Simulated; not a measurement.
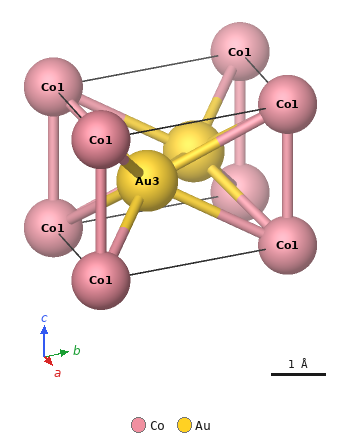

Figure 1. The input geometry (ball-and-stick view of the cell of the calculation, seen slightly off an axis; atoms are numbered from 1 in the order of the input). An atom can appear more than once, as a periodic image. Near neighbours in the periodic cell (some may lie outside the picture): Co has 12 Au at 2.97 Å and 2 Co at 2.68 Å; Au has 5 Au at 2.65 to 2.68 Å and 6 Co at 2.97 Å.

## Geometry relaxation of CoAu$_{2}$ (part 1 of 3)

CoAu$_{2}$ (3 atoms in the cell), computed with DFT r2SCAN, scalar-relativistic, plane waves, PAW, spin-polarised.

The structure was made by swapping elements on the sites of another compound; it need not be a known phase. It belongs to a series of runs on one base structure; here: Ba -> Co on all its sites, cell and atoms relaxed. Figures and captions count atoms from 1; the log counts them from 0 in places.

### Input file
```yaml
crystal:
  lattice:
    - [4.5921797054, 0.0, 0.0]
    - [-2.2960898527, 3.9769442836, 0.0]
    - [0.0, 0.0, 2.6755957077]
  atoms:
    - { symbol: Co, position: [0.0, 0.0, 0.0], spin: 2.41 }
    - { symbol: Au, position: [0.3333333333, 0.6666666667, 0.5] }
    - { symbol: Au, position: [0.6666666667, 0.3333333333, 0.5] }
basis:
  ecutwfc: 500
kpoints:
  mp_grid: { grid: [12, 12, 16] }
hamiltonian:
  xc: r2scan
scf:
  occupations: { method: gaussian, width: 0.1 }
output:
  forces: true
  stress: true
  eigenvalues: true
  populations: true
magnetization:
  spin_polarized: true
relax:
  adjacent_minimum: "off"
  f_tol: 0.01
  max_steps: 60
  cell: { stress_tol: 0.1 }
```

Run on 1 thread of Arm Neoverse V1, 24 GiB of memory available, shared host.

Run as:
```bash
dft run input.yaml --threads 1 --pin off --max-ram 2560MiB --backend cpu --events-out ev --progress --plain --runs-dir out
```

### Output
```
Engine: dft, aarch64-unknown-linux-gnu
Pseudopotentials: kind: paw
Pseudopotential: Co, paw, valence charge 17, recommended cutoff 500 eV (meta_gga), Co.paw
Pseudopotential: Au, paw, valence charge 19, recommended cutoff 500 eV (meta_gga), Au.paw
Functional definition: r2SCAN
  parameter k0 = 0.174
  parameter k1 = 0.065
  parameter a1 = 4.9479
  exchange = r2scan_x(k0 = k0, k1 = k1, a1 = a1)
  correlation = r2scan_c
Crystal: 3 atoms, lattice volume = 48.864 Å³
Basis set: ecut = 500 eV, 1263 PW (Γ), exchange–correlation on 144×144×80 points (64 copies of the dense FFT grid, shifted against one another)
Bands: 35, of which v1, the nominal top of the filled ones, is band 28 counted from 1 (27 counted from 0)
Symmetry: 24 space group operations
Space group: P6/mmm (ITA 191), of the structure as read, at distance tolerance 3.7e-5 Å
Magnetic group: BNS 191.233 (UNI 1463), of the structure as read, at distance tolerance 3.7e-5 Å
k-points: 171 of 2304
Non-local potential: Co, projectors of the file, l = 0: 3, l = 1: 2, l = 2: 3, l = 3: 1
Non-local potential: Au, projectors of the file, l = 0: 3, l = 1: 2, l = 2: 2, l = 3: 1
PAW form: soft (Blöchl's): semilocal exchange-correlation on the pseudo side does not see the compensation charge
PAW frozen core: Co, regenerated for the run's functional (the file was generated under x = pbe(κ = 0.804, μ = 0.2195149727645171), c = pbe(β = 0.06672455060314922))
PAW frozen core: Au, regenerated for the run's functional (the file was generated under x = pbe(κ = 0.804, μ = 0.2195149727645171), c = pbe(β = 0.06672455060314922))
PAW one-centre angular grid: Co, 590 points (default); XC on 160 Gauss nodes
PAW one-centre angular grid: Au, 590 points (default); XC on 160 Gauss nodes
Initial density: superposition of atomic densities (chi_scale 0.1, normalization cell, long waves kept (reshape's long-wave potential 0.00 eV rms))
Starting moments: Σ|m| = 2.41 μB on 1 of 3 sites
Initial wavefunctions: pseudopotential atomic-orbital guess
Functional: x = r2scan, c = r2scan; τ floored in thin density (d = 2e-4 eV/Å³)
SCF iter   1: F=—  HF=-31458.284282 eV  |F-HF|=—  |Δ(HF+E_count)|=         —  Δρ=1.30e-1 (↑7.95e-2 ↓1.30e-1)  dr2=2.84e1  dr2_τ=1.49e-1  dr2_m=4.02e-1  M=1.761 μB ∫|m|=1.928 μB  β_m=1.00  ethr=3.10e-3  ⟨swp⟩=5.7  Hψ=42127  notcnv=0  defer=32
Mixer restart at iter 1: flushing history
preconditioner: auto → Kerker (q_TF=auto, 2.783 Å⁻¹)  [metal: Δε(μ)=0.002 eV  Ē_g=9.621 eV  σ=0.100 eV  W_gap=0.01  n_scr=14 (ndim 8)  ℏωp=29.6 eV  f_vac=0.000  D(μ)=7.52/eV (n_scr^D=112)]
spin=Collinear: Kerker preconditioning applied to the charge; magnetization (m = ρ↑ − ρ↓) channel mixes plain (no charge-response kernel on spin).
SCF iter   2: F=—  HF=-31457.975879 eV  |F-HF|=—  |Δ(HF+E_count)|=   3.08e-1  Δρ=4.76e-2 (↑4.76e-2 ↓3.91e-2)  dr2=7.24e0  dr2_τ=4.83e-2  dr2_m=4.77e-2  M=1.854 μB ∫|m|=2.146 μB  β_m=0.58  ethr=3.10e-3  ⟨swp⟩=3.0  Hψ=26739  notcnv=0  defer=624  κ⁻¹=1.0e0(r=1)
SCF iter   3: F=—  HF=-31457.456008 eV  |F-HF|=—  |Δ(HF+E_count)|=   5.20e-1  Δρ=2.39e-2 (↑2.39e-2 ↓2.05e-2)  dr2=1.40e0  dr2_τ=1.72e-2  dr2_m=6.65e-2  M=1.821 μB ∫|m|=2.190 μB  β_m=1.00  ethr=3.10e-3  ⟨swp⟩=3.6  Hψ=21794  notcnv=0  defer=630  κ⁻¹=4.1e-2(r=2)
SCF iter   4: F=—  HF=-31457.207679 eV  |F-HF|=—  |Δ(HF+E_count)|=   2.48e-1  Δρ=1.48e-2 (↑1.40e-2 ↓1.48e-2)  dr2=2.88e-1  dr2_τ=6.37e-3  dr2_m=1.62e-3  M=1.860 μB ∫|m|=2.202 μB  β_m=1.00  ethr=2.55e-3  ⟨swp⟩=2.3  Hψ=16636  notcnv=0  defer=625  κ⁻¹=8.1e-3(r=3)
SCF iter   5: F=—  HF=-31457.265291 eV  |F-HF|=—  |Δ(HF+E_count)|=         —  Δρ=1.65e-2 (↑7.86e-3 ↓1.65e-2)  dr2=1.20e-1  dr2_τ=2.57e-3  dr2_m=1.56e-2  M=1.956 μB ∫|m|=2.286 μB  β_m=1.00  ethr=5.24e-4  ⟨swp⟩=2.1  Hψ=17771  notcnv=0  defer=660
Mixer restart at iter 5: flushing history
SCF iter   6: F=—  HF=-31457.318563 eV  |F-HF|=—  |Δ(HF+E_count)|=   5.33e-2  Δρ=1.16e-2 (↑7.41e-3 ↓1.16e-2)  dr2=8.33e-2  dr2_τ=2.09e-3  dr2_m=2.91e-3  M=1.985 μB ∫|m|=2.324 μB  β_m=1.00  ethr=2.19e-4  ⟨swp⟩=2.0  Hψ=14050  notcnv=0  defer=660  κ⁻¹=1.0e0(r=1)
SCF iter   7: F=—  HF=-31457.394749 eV  |F-HF|=—  |Δ(HF+E_count)|=   7.62e-2  Δρ=5.96e-3 (↑4.28e-3 ↓5.96e-3)  dr2=3.48e-2  dr2_τ=4.51e-4  dr2_m=4.28e-4  M=2.049 μB ∫|m|=2.392 μB  β_m=1.00  ethr=1.52e-4  ⟨swp⟩=2.0  Hψ=22576  notcnv=0  defer=660  κ⁻¹=7.2e-2(r=2)
SCF iter   8: F=—  HF=-31457.414188 eV  |F-HF|=—  |Δ(HF+E_count)|=   1.94e-2  Δρ=2.81e-3 (↑2.36e-3 ↓2.81e-3)  dr2=1.25e-2  dr2_τ=5.64e-5  dr2_m=6.12e-5  M=2.090 μB ∫|m|=2.425 μB  β_m=1.00  ethr=6.33e-5  ⟨swp⟩=2.0  Hψ=24565  notcnv=0  defer=668  κ⁻¹=3.0e-2(r=3)
SCF iter   9: F=—  HF=-31457.415874 eV  |F-HF|=—  |Δ(HF+E_count)|=   1.69e-3  Δρ=1.84e-3 (↑1.19e-3 ↓1.84e-3)  dr2=1.16e-3  dr2_τ=4.72e-5  dr2_m=8.15e-5  M=2.079 μB ∫|m|=2.412 μB  β_m=1.00  ethr=2.27e-5  ⟨swp⟩=2.3  Hψ=17998  notcnv=0  defer=666  κ⁻¹=9.7e-4(r=4)
SCF iter  10: F=—  HF=-31457.416979 eV  |F-HF|=—  |Δ(HF+E_count)|=   1.10e-3  Δρ=1.23e-3 (↑9.49e-4 ↓1.23e-3)  dr2=6.87e-4  dr2_τ=1.42e-5  dr2_m=1.75e-5  M=2.072 μB ∫|m|=2.411 μB  β_m=1.00  ethr=2.11e-6  ⟨swp⟩=2.0  Hψ=20766  notcnv=0  defer=668  κ⁻¹=4.8e-4(r=5)
SCF iter  11: F=—  HF=-31457.418043 eV  |F-HF|=—  |Δ(HF+E_count)|=   1.06e-3  Δρ=7.92e-4 (↑6.18e-4 ↓7.92e-4)  dr2=3.51e-4  dr2_τ=4.37e-6  dr2_m=6.33e-6  M=2.072 μB ∫|m|=2.411 μB  β_m=1.00  ethr=1.25e-6  ⟨swp⟩=2.0  Hψ=20636  notcnv=0  defer=669  κ⁻¹=3.9e-4(r=6)
SCF iter  12: F=—  HF=-31457.418464 eV  |F-HF|=—  |Δ(HF+E_count)|=   4.21e-4  Δρ=3.78e-4 (↑2.97e-4 ↓3.78e-4)  dr2=9.61e-5  dr2_τ=8.27e-7  dr2_m=1.73e-6  M=2.074 μB ∫|m|=2.410 μB  β_m=1.00  ethr=6.39e-7  ⟨swp⟩=2.0  Hψ=20738  notcnv=0  defer=669  κ⁻¹=3.3e-4(r=7)
SCF iter  13: F=—  HF=-31457.418559 eV  |F-HF|=—  |Δ(HF+E_count)|=   9.52e-5  Δρ=1.85e-4 (↑1.24e-4 ↓1.85e-4)  dr2=2.90e-5  dr2_τ=2.60e-7  dr2_m=2.04e-6  M=2.077 μB ∫|m|=2.412 μB  β_m=1.00  ethr=1.75e-7  ⟨swp⟩=2.0  Hψ=21050  notcnv=0  defer=670  κ⁻¹=4.6e-5(r=8)
SCF iter  14: F=—  HF=-31457.418571 eV  |F-HF|=—  |Δ(HF+E_count)|=   1.26e-5  Δρ=8.03e-5 (↑7.37e-5 ↓8.03e-5)  dr2=1.02e-5  dr2_τ=5.27e-8  dr2_m=1.25e-7  M=2.077 μB ∫|m|=2.413 μB  β_m=1.00  ethr=5.26e-8  ⟨swp⟩=2.0  Hψ=18832  notcnv=0  defer=670  κ⁻¹=2.9e-5(r=8)
SCF iter  15: F=—  HF=-31457.418571 eV  |F-HF|=—  |Δ(HF+E_count)|=   3.28e-7  Δρ=4.68e-5 (↑2.68e-5 ↓4.68e-5)  dr2=8.53e-7  dr2_τ=2.52e-8  dr2_m=1.98e-7  M=2.077 μB ∫|m|=2.413 μB  β_m=1.00  ethr=1.85e-8  ⟨swp⟩=2.0  Hψ=20736  notcnv=0  defer=670  κ⁻¹=3.6e-5(r=8)
SCF iter  16: F=—  HF=-31457.418572 eV  |F-HF|=—  |Δ(HF+E_count)|=   8.03e-7  Δρ=2.67e-5 (↑2.35e-5 ↓2.67e-5)  dr2=4.30e-7  dr2_τ=1.23e-8  dr2_m=1.27e-8  M=2.077 μB ∫|m|=2.413 μB  β_m=1.00  ethr=1.55e-9  ⟨swp⟩=2.0  Hψ=16490  notcnv=0  defer=669  κ⁻¹=1.4e-5(r=8)
SCF iter  17: F=—  HF=-31457.418572 eV  |F-HF|=—  |Δ(HF+E_count)|=   5.27e-7  Δρ=1.70e-5 (↑1.56e-5 ↓1.70e-5)  dr2=1.87e-7  dr2_τ=4.82e-9  dr2_m=2.08e-9  M=2.077 μB ∫|m|=2.413 μB  β_m=1.00  ethr=7.82e-10  ⟨swp⟩=2.1  Hψ=16105  notcnv=0  defer=669  κ⁻¹=6.1e-5(r=8)
SCF iter  18: F=—  HF=-31457.418573 eV  |F-HF|=—  |Δ(HF+E_count)|=   2.33e-7  Δρ=3.75e-6 (↑3.30e-6 ↓3.75e-6)  dr2=7.07e-9  dr2_τ=4.26e-10  dr2_m=1.47e-9  M=2.077 μB ∫|m|=2.413 μB  β_m=1.00  ethr=3.40e-10  ⟨swp⟩=2.0  Hψ=20745  notcnv=0  defer=669  κ⁻¹=1.1e-5(r=8)
SCF iter  19: F=-31457.418573 eV  HF=-31457.418573 eV  |F-HF|=1.06e-10  |Δ(HF+E_count)|=   2.68e-8  Δρ=4.98e-6 (↑2.57e-6 ↓4.98e-6)  dr2=1.28e-8  dr2_τ=3.51e-10  dr2_m=1.63e-9  M=2.077 μB ∫|m|=2.413 μB  ethr=1.29e-11  ⟨swp⟩=7.6  Hψ=44810  notcnv=0
SCF 1 converged in 19 iterations: F = -31457.418573 eV  dr2 = 1.28e-8
  greatest PAW one-centre occupation: 1.006 electrons in one spin orbital (limit 2), on the Co atom at site 0 (counted from 0), in its partial waves of l = 1
relax step   1: F+E_penalty+E_count = -31457.41857273 eV  Δ(F+E_penalty+E_count) = +0.000e0 eV  max|allowed force component| = 5.551e-17 eV/Å  Δτ_max = 0.0000 Å  P = +0.094 GPa  Ω = 48.864 Å³  (19 SCF iters, dr2 threshold 1.00e-7 eV, accepted)
Crystal: 3 atoms, lattice volume = 48.786 Å³
Basis set: ecut = 500 eV, 1251 PW (Γ), exchange–correlation on 144×144×80 points (64 copies of the dense FFT grid, shifted against one another)
Initial density: handed on by an earlier stage of this run
Starting moments: Σ|m| = 2.41 μB on 1 of 3 sites; this step starts from the density that it was given
Initial wavefunctions: those handed on with the density
iter 1 solved again at ethr=1.28e-6 eV; its pass at ethr=3.10e-3 eV (dr2=7.02e-4 eV) is discarded
SCF iter   1: F=—  HF=-31457.398705 eV  |F-HF|=—  |Δ(HF+E_count)|=         —  Δρ=1.50e-3 (↑7.87e-4 ↓1.50e-3)  dr2=7.21e-4  dr2_τ=7.29e-3  dr2_m=1.52e-4  M=2.066 μB ∫|m|=2.411 μB  β_m=1.00  ethr=1.28e-6  ⟨swp⟩=2.0  Hψ=63850  notcnv=0
preconditioner: auto → none  [metal: Δε(μ)=0.001 eV  Ē_g=10.585 eV  σ=0.100 eV  W_gap=0.01  n_scr=8 (ndim 8)  ℏωp=29.6 eV  f_vac=0.000  D(μ)=4.14/eV (n_scr^D=44)]
SCF iter   2: F=—  HF=-31457.423468 eV  |F-HF|=—  |Δ(HF+E_count)|=   2.48e-2  Δρ=7.21e-4 (↑5.54e-4 ↓7.21e-4)  dr2=2.17e-4  dr2_τ=1.75e-5  dr2_m=1.23e-5  M=2.064 μB ∫|m|=2.411 μB  β_m=1.00  ethr=1.28e-6  ⟨swp⟩=2.2  Hψ=21596  notcnv=0  κ⁻¹=1.0e0(r=1)
SCF iter   3: F=—  HF=-31457.423516 eV  |F-HF|=—  |Δ(HF+E_count)|=   4.77e-5  Δρ=4.39e-4 (↑4.18e-4 ↓4.39e-4)  dr2=8.88e-5  dr2_τ=5.43e-6  dr2_m=3.05e-7  M=2.064 μB ∫|m|=2.410 μB  β_m=1.00  ethr=3.94e-7  ⟨swp⟩=1.5  Hψ=12169  notcnv=0  κ⁻¹=6.5e-3(r=2)
SCF iter   4: F=—  HF=-31457.423571 eV  |F-HF|=—  |Δ(HF+E_count)|=   5.53e-5  Δρ=2.10e-4 (↑2.10e-4 ↓1.99e-4)  dr2=1.56e-5  dr2_τ=1.27e-6  dr2_m=3.01e-7  M=2.063 μB ∫|m|=2.409 μB  β_m=1.00  ethr=1.62e-7  ⟨swp⟩=2.3  Hψ=17115  notcnv=0  κ⁻¹=1.9e-3(r=3)
SCF iter   5: F=—  HF=-31457.423596 eV  |F-HF|=—  |Δ(HF+E_count)|=   2.46e-5  Δρ=6.71e-5 (↑6.38e-5 ↓6.71e-5)  dr2=1.94e-6  dr2_τ=1.08e-7  dr2_m=8.61e-8  M=2.063 μB ∫|m|=2.409 μB  β_m=1.00  ethr=2.84e-8  ⟨swp⟩=2.0  Hψ=17531  notcnv=0  κ⁻¹=1.2e-4(r=4)
SCF iter   6: F=—  HF=-31457.423600 eV  |F-HF|=—  |Δ(HF+E_count)|=   4.02e-6  Δρ=3.42e-5 (↑3.00e-5 ↓3.42e-5)  dr2=5.88e-7  dr2_τ=1.93e-8  dr2_m=2.58e-8  M=2.062 μB ∫|m|=2.409 μB  β_m=1.00  ethr=3.53e-9  ⟨swp⟩=2.1  Hψ=18145  notcnv=0  κ⁻¹=2.9e-5(r=5)
SCF iter   7: F=—  HF=-31457.423601 eV  |F-HF|=—  |Δ(HF+E_count)|=   1.41e-6  Δρ=1.52e-5 (↑1.24e-5 ↓1.52e-5)  dr2=1.02e-7  dr2_τ=2.32e-9  dr2_m=9.27e-9  M=2.062 μB ∫|m|=2.409 μB  β_m=1.00  ethr=1.07e-9  ⟨swp⟩=2.0  Hψ=20627  notcnv=0  κ⁻¹=5.0e-6(r=6)
SCF iter   8: F=—  HF=-31457.423602 eV  |F-HF|=—  |Δ(HF+E_count)|=   2.84e-7  Δρ=1.00e-5 (↑6.09e-6 ↓1.00e-5)  dr2=3.53e-8  dr2_τ=9.35e-10  dr2_m=4.54e-9  M=2.062 μB ∫|m|=2.409 μB  β_m=1.00  ethr=1.85e-10  ⟨swp⟩=2.1  Hψ=20515  notcnv=0  κ⁻¹=8.2e-7(r=7)
SCF iter   9: F=—  HF=-31457.423602 eV  |F-HF|=—  |Δ(HF+E_count)|=   1.61e-7  Δρ=4.39e-6 (↑1.84e-6 ↓4.39e-6)  dr2=7.88e-9  dr2_τ=9.27e-11  dr2_m=1.96e-9  M=2.062 μB ∫|m|=2.409 μB  β_m=1.00  ethr=6.42e-11  ⟨swp⟩=2.0  Hψ=20754  notcnv=0  κ⁻¹=1.2e-7(r=8)
SCF iter  10: F=—  HF=-31457.423602 eV  |F-HF|=—  |Δ(HF+E_count)|=   4.76e-8  Δρ=2.58e-6 (↑1.16e-6 ↓2.58e-6)  dr2=4.35e-9  dr2_τ=2.52e-11  dr2_m=7.52e-10  M=2.062 μB ∫|m|=2.409 μB  β_m=1.00  ethr=1.43e-11  ⟨swp⟩=2.0  Hψ=20763  notcnv=0  κ⁻¹=1.7e-6(r=8)
SCF iter  11: F=-31457.423602 eV  HF=-31457.423602 eV  |F-HF|=3.65e-8  |Δ(HF+E_count)|=   3.81e-8  Δρ=9.49e-6 (↑1.15e-6 ↓9.49e-6)  dr2=4.62e-8  dr2_τ=2.16e-10  dr2_m=9.13e-9  M=2.062 μB ∫|m|=2.408 μB  ethr=7.90e-12  ⟨swp⟩=1.0  Hψ=34329  notcnv=0
SCF 2 converged in 11 iterations: F = -31457.423602 eV  dr2 = 4.62e-8
relax step   2: F+E_penalty+E_count = -31457.42360178 eV  Δ(F+E_penalty+E_count) = -5.029e-3 eV  max|allowed force component| = 4.934e-17 eV/Å  Δτ_max = 0.0000 Å  P = +0.397 GPa  Ω = 48.786 Å³  energy of the carried Pulay correction = +9.466e-5 eV  (11 SCF iters, dr2 threshold 3.00e-7 eV, accepted)
Crystal: 3 atoms, lattice volume = 48.955 Å³
iter 1 solved again at ethr=6.57e-7 eV; its pass at ethr=3.10e-3 eV (dr2=3.61e-4 eV) is discarded
SCF iter   1: F=—  HF=-31457.421717 eV  |F-HF|=—  |Δ(HF+E_count)|=         —  Δρ=5.34e-4 (↑3.83e-4 ↓5.34e-4)  dr2=4.29e-4  dr2_τ=7.22e-4  dr2_m=2.17e-5  M=2.066 μB ∫|m|=2.410 μB  β_m=1.00  ethr=6.57e-7  ⟨swp⟩=2.5  Hψ=53558  notcnv=0
preconditioner: auto → none  [metal: Δε(μ)=0.001 eV  Ē_g=10.555 eV  σ=0.100 eV  W_gap=0.01  n_scr=8 (ndim 8)  ℏωp=29.5 eV  f_vac=0.000  D(μ)=4.19/eV (n_scr^D=56)]
SCF iter   2: F=—  HF=-31457.424295 eV  |F-HF|=—  |Δ(HF+E_count)|=   2.58e-3  Δρ=3.05e-4 (↑1.82e-4 ↓3.05e-4)  dr2=4.80e-5  dr2_τ=6.09e-6  dr2_m=4.55e-6  M=2.066 μB ∫|m|=2.410 μB  β_m=1.00  ethr=6.57e-7  ⟨swp⟩=2.0  Hψ=20706  notcnv=0  κ⁻¹=1.0e0(r=1)
SCF iter   3: F=—  HF=-31457.424292 eV  |F-HF|=—  |Δ(HF+E_count)|=   2.70e-6  Δρ=1.32e-4 (↑1.22e-4 ↓1.32e-4)  dr2=1.17e-5  dr2_τ=4.90e-7  dr2_m=1.04e-7  M=2.067 μB ∫|m|=2.411 μB  β_m=1.00  ethr=8.72e-8  ⟨swp⟩=2.6  Hψ=18871  notcnv=0  κ⁻¹=2.0e-2(r=2)
SCF iter   4: F=—  HF=-31457.424297 eV  |F-HF|=—  |Δ(HF+E_count)|=   4.55e-6  Δρ=8.40e-5 (↑8.40e-5 ↓8.34e-5)  dr2=4.32e-6  dr2_τ=1.97e-7  dr2_m=6.47e-8  M=2.067 μB ∫|m|=2.411 μB  β_m=1.00  ethr=2.12e-8  ⟨swp⟩=1.8  Hψ=13140  notcnv=0  κ⁻¹=1.5e-3(r=3)
SCF iter   5: F=—  HF=-31457.424302 eV  |F-HF|=—  |Δ(HF+E_count)|=   5.02e-6  Δρ=2.21e-5 (↑2.21e-5 ↓2.19e-5)  dr2=2.76e-7  dr2_τ=1.74e-8  dr2_m=3.28e-8  M=2.067 μB ∫|m|=2.411 μB  β_m=1.00  ethr=7.86e-9  ⟨swp⟩=2.3  Hψ=19125  notcnv=0  κ⁻¹=1.7e-4(r=4)
SCF iter   6: F=—  HF=-31457.424303 eV  |F-HF|=—  |Δ(HF+E_count)|=   1.04e-6  Δρ=1.50e-5 (↑1.08e-5 ↓1.50e-5)  dr2=1.24e-7  dr2_τ=3.07e-9  dr2_m=2.24e-8  M=2.068 μB ∫|m|=2.411 μB  β_m=1.00  ethr=5.03e-10  ⟨swp⟩=2.0  Hψ=18206  notcnv=0  κ⁻¹=1.8e-5(r=5)
SCF iter   7: F=—  HF=-31457.424304 eV  |F-HF|=—  |Δ(HF+E_count)|=   6.67e-7  Δρ=1.04e-5 (↑4.96e-6 ↓1.04e-5)  dr2=6.45e-8  dr2_τ=6.67e-10  dr2_m=1.19e-8  M=2.068 μB ∫|m|=2.411 μB  β_m=1.00  ethr=2.25e-10  ⟨swp⟩=2.0  Hψ=20555  notcnv=0  κ⁻¹=4.0e-6(r=6)
SCF iter   8: F=—  HF=-31457.424304 eV  |F-HF|=—  |Δ(HF+E_count)|=   5.69e-7  Δρ=6.02e-6 (↑2.73e-6 ↓6.02e-6)  dr2=2.21e-8  dr2_τ=2.52e-10  dr2_m=4.05e-9  M=2.068 μB ∫|m|=2.412 μB  β_m=1.00  ethr=1.17e-10  ⟨swp⟩=2.0  Hψ=20799  notcnv=0  κ⁻¹=2.7e-7(r=7)
SCF iter   9: F=—  HF=-31457.424305 eV  |F-HF|=—  |Δ(HF+E_count)|=   2.17e-7  Δρ=3.55e-6 (↑1.18e-6 ↓3.55e-6)  dr2=7.41e-9  dr2_τ=4.60e-11  dr2_m=1.47e-9  M=2.068 μB ∫|m|=2.412 μB  β_m=1.00  ethr=4.02e-11  ⟨swp⟩=2.0  Hψ=20822  notcnv=0  κ⁻¹=1.1e-7(r=8)
SCF iter  10: F=-31457.424305 eV  HF=-31457.424305 eV  |F-HF|=4.89e-8  |Δ(HF+E_count)|=   7.77e-8  Δρ=1.15e-5 (↑1.30e-6 ↓1.15e-5)  dr2=6.06e-8  dr2_τ=3.49e-10  dr2_m=1.43e-8  M=2.068 μB ∫|m|=2.412 μB  ethr=1.35e-11  ⟨swp⟩=1.2  Hψ=34620  notcnv=0
SCF 3 converged in 10 iterations: F = -31457.424305 eV  dr2 = 6.06e-8
relax step   3: F+E_penalty+E_count = -31457.42430458 eV  Δ(F+E_penalty+E_count) = -7.028e-4 eV  max|allowed force component| = 1.110e-16 eV/Å  Δτ_max = 0.0000 Å  P = -0.157 GPa  Ω = 48.955 Å³  energy of the carried Pulay correction = -4.569e-5 eV  (10 SCF iters, dr2 threshold 3.00e-7 eV, accepted)
Crystal: 3 atoms, lattice volume = 48.898 Å³
iter 1 solved again at ethr=7.11e-8 eV; its pass at ethr=3.10e-3 eV (dr2=3.91e-5 eV) is discarded
```

Time and hardware: the r2SCAN cell relaxation behind this (3 atoms in its input) took 8.9 min of wall time on one thread of Arm Neoverse V1. The machine was shared, and the program was a development build.
